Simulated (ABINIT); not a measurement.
# MgO: electron bands

MgO (space group P6₃mc, No. 186), a = 3.308 Å and c = 4.983 Å. These bands were calculated in ABINIT with the PBEsol functional (a plane-wave cutoff of 1034 eV). Dots are the computed points. Zero is the top of the valence band.

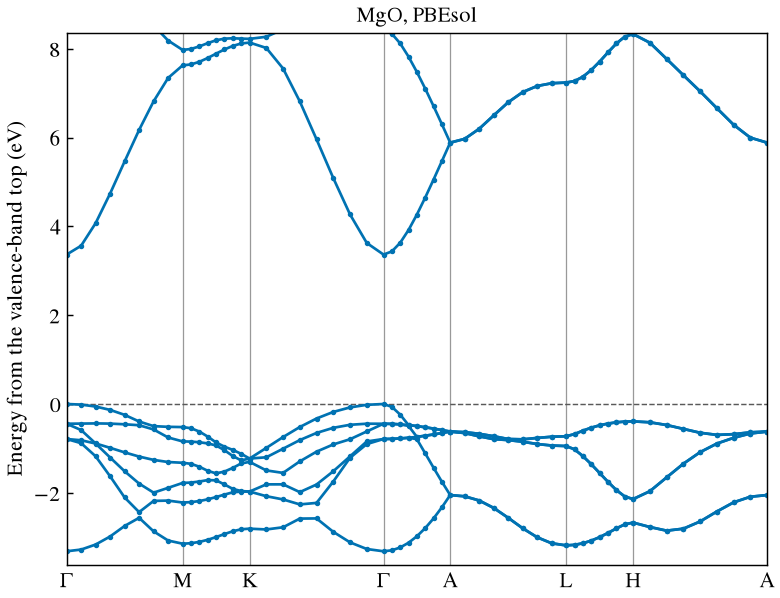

## Questions

1. Where on the path is the highest filled state?
2. Where does the lowest empty state lie?
3. Is the gap on this path direct, and how large is it?

## Answers

1. At Γ.
2. At Γ.
3. Direct, 3.36 eV.

PBEsol as a rule gives too small a gap, so the measured one is probably larger. MgO normally takes another structure (Fm3̄m).

Wall times in the study that this comes from, which may hold more runs than are used here (ABINIT, PBEsol, MgO, 4 atoms, cutoff 38 Ha), all on 4 MPI ranks of Intel Xeon Platinum 8375C at 2.90GHz (Ice Lake), shared host:

| run | k-mesh | wall time |
| --- | --- | --- |
| SCF | 6×6×4 | 23 s |
| bands | – | 27 s |

Each time is that of one step. Some steps read the files of earlier runs, which need not all be listed here.
